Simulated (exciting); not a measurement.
# X-ray absorption near the O K edge of Li₂O: the core exciton

Li₂O (space group Fm3̄m, No. 225), a = 4.610 Å. The absorbing O atom has eight Li at 2.00 Å as nearest neighbours. The all-electron program exciting solved the Bethe–Salpeter equation for the O K edge on PBE bands, with 12 empty bands on 6 × 6 × 6 k-points and a Lorentzian half width of 0.45 eV. One curve leaves out the interaction between the excited electron and the core hole.

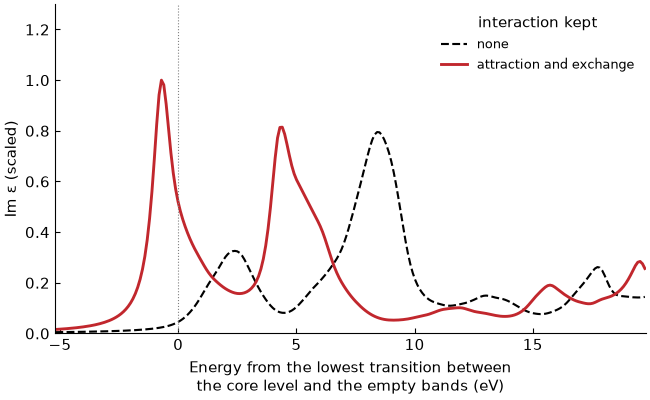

In the range drawn the curve without any interaction is highest at 8.5 eV, the one with the full interaction at −0.7 eV. Of the absorption drawn, the part below 3 eV rises from 15 to 38 %: the attraction between the electron and the hole moves weight down. The maximum at −0.7 eV lies under the onset: there the electron is bound to the core hole. On 216 k-points such energies aren't converged. The computed onset is no measured edge energy, so only energy differences are shown.

Measured cost of this study's runs, whether or not they are used above (exciting, PBE, LAPW, Li2O, 3 atoms), on shared hosts:

| run | k-mesh | empty bands | hardware | runs | wall time |
| --- | --- | --- | --- | --- | --- |
| SCF | 5×5×5 | – | 2 MPI ranks of Arm Neoverse V1 | 2 | 16 s each |
| core-level BSE | 6×6×6 | 12 | 2 MPI ranks of Arm Neoverse V1 | 1 | 25 min |
| independent-particle core spectrum, from stored matrix elements | 6×6×6 | 12 | 2 threads of Arm Neoverse V1 | 1 | 1.5 s |

Each time is that of one step. Some steps read the files of earlier runs, which need not all be listed here.
